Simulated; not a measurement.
# GaP (R-3m): equation of state with a fit from a Python script

Where is the equilibrium volume of GaP (R-3m), and how stiff is it? A script is to give an equation of state with a fit; the system is GaP (R-3m).

All numbers are computed with an electronic-structure code, driven from Python. Level of theory: DFT r2SCAN, plane waves, PAW.

## 1. The structure

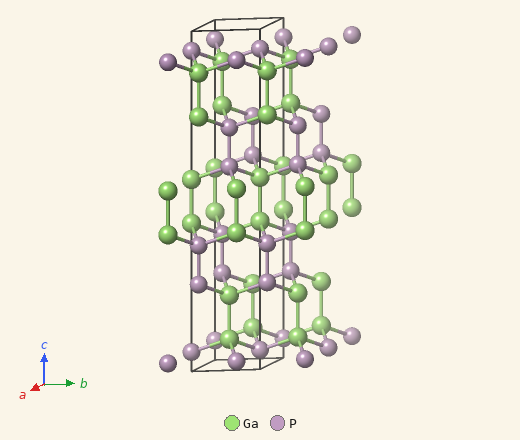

The starting structure, viewed slightly off an axis; gallium green, phosphorus pink. 2×2×1 cells are drawn. The cell is the conventional one. Atoms on cell faces are repeated.

No structure file is read: the coordinates are typed or built in the script.

## 2. The script

File eos_gap.py:

```python
"""Equation of state of GaP."""

import logging
import sys
import warnings

import dft as az
from ase.eos import EquationOfState
from ase.units import GPa
import numpy as np

logging.basicConfig(stream=sys.stdout, format="[%(levelname)s] %(message)s")
logger = logging.getLogger("run")
logger.setLevel(logging.INFO)

params = {
    "functional": "r2scan",
    "cutoff": 380,
    "smearing": "Fixed",
    "mixing_beta": 0.2,
    "mesh": (6, 6, 6),
}

vectors0 = np.array([
    [1.94302, 1.1218, 6.43081],
    [-1.94302, 1.1218, 6.43081],
    [0.0, -2.2436, 6.43081],
])
sites = [
    ("Ga", (0.43537, 0.43537, 0.43537)),
    ("Ga", (0.56463, 0.56463, 0.56463)),
    ("P", (0.05739, 0.05739, 0.05739)),
    ("P", (0.94261, 0.94261, 0.94261)),
]


def build(cell):
    crystal = az.Crystal(lattice=az.Lattice.of(cell))
    for symbol, position in sites:
        crystal = crystal.atom(symbol, position)
    return crystal


def main() -> None:
    warnings.simplefilter("ignore", az.DeckWarning)

    # scale the volume, keep shape and fractions
    volumes, energies, pressures = [], [], []
    for scale in np.linspace(0.92, 1.08, 7):
        cell = vectors0 * scale ** (1 / 3)
        base = (
            build(cell).calculation()
            .functional(params["functional"])
            .basis(params["cutoff"], xc_grid=3)
            .occupations(params["smearing"])
            .mixing("broyden", ndim=8, beta=params["mixing_beta"])
            .scf(algorithm="density_mixing")
            .kpoints(*params["mesh"])
            .stress()
        )
        data = base.run().report
        volumes.append(abs(np.linalg.det(cell)) / len(sites))
        energies.append(data["free_energy_ev"] / len(sites))
        pressures.append(np.trace(data["stress_gpa"]) / 3)
        logger.info(f"V = {volumes[-1]:8.4f} A^3/atom  F = {energies[-1]:.5f} eV/atom  P = {pressures[-1]:8.3f} GPa")

    eos = EquationOfState(volumes, energies, eos="birchmurnaghan")
    v0, e0, bulk = eos.fit()
    logger.info(f"V0 = {v0:.4f} A^3/atom, E0 = {e0:.5f} eV/atom, B = {bulk / GPa:.1f} GPa")
    eos.plot("eos.png")


if __name__ == "__main__":
    main()
```

## 3. Launch

Started as:

```sh
> python eos_gap.py
```

The program printed:

```text
[INFO] V =  19.3436 A^3/atom  F = -2275.06830 eV/atom  P =    4.870 GPa
[INFO] V =  19.9043 A^3/atom  F = -2275.08040 eV/atom  P =    2.108 GPa
[INFO] V =  20.4650 A^3/atom  F = -2275.08350 eV/atom  P =   -0.269 GPa
[INFO] V =  21.0257 A^3/atom  F = -2275.07887 eV/atom  P =   -2.318 GPa
[INFO] V =  21.5863 A^3/atom  F = -2275.06760 eV/atom  P =   -4.081 GPa
[INFO] V =  22.1470 A^3/atom  F = -2275.05059 eV/atom  P =   -5.594 GPa
[INFO] V =  22.7077 A^3/atom  F = -2275.02868 eV/atom  P =   -6.893 GPa
[INFO] V0 = 20.3962 A^3/atom, E0 = -2275.08356 eV/atom, B = 81.7 GPa
```

Run time: 41 s. Hardware: 1 thread of Arm Neoverse V2, shared host; peak memory 0.49 GiB.

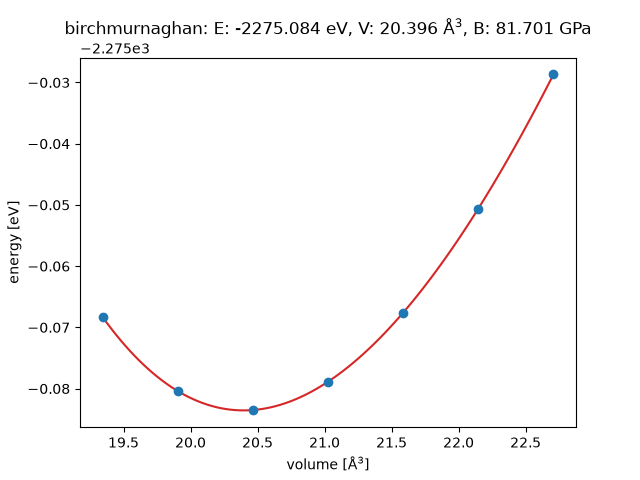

The script's own figure, eos.png.

## 4. The engine's runs

From the records of these 7 runs:

```tsv
run	volume (Å³/atom)	energy from run 3 (meV/atom)	pressure (GPa)	gap on the mesh (eV)	SCF cycles	CPU time (s)
1	19.344	15.20	4.87	1.04	9	4.8
2	19.904	3.10	2.11	1.06	10	5.3
3	20.465	0.00	-0.27	1.07	9	5.2
4	21.026	4.63	-2.32	1.07	10	5.5
5	21.586	15.90	-4.08	1.06	10	5.5
6	22.147	32.90	-5.59	1.04	11	6.3
7	22.708	54.82	-6.89	1.01	11	6.5
```

## 5. Results

```
                      quantity           value
                 runs compared               7
               range of energy  54.82 meV/atom
lowest point, volume (Å³/atom)          20.465
```

In words: Runs 1, 2, 3, 4, 5, 6, 7: each has a cutoff under the recommended one, so what rests on them isn't a property of the system. A third-order Birch-Murnaghan fit through the 7 points has its minimum at 20.40 Å³ an atom, 3.0 % below the typed cell, with a bulk modulus of 82 GPa and dB/dP = 4.5. From that minimum the energy rises by 15.3 meV an atom on the compressed side and 54.9 meV on the expanded side. The cutoff lies under the one recommended for these potentials. Shape and fractional positions are held along the curve, so the bulk modulus is an upper value where they are free to relax. Under the recommended cutoff a pressure can be off by several GPa, even in sign. For a gap this small the mesh is coarse, and bands can meet between its points. Pressure is positive in compression. The structure comes from a database of computed cells and needn't be a stable or known phase.
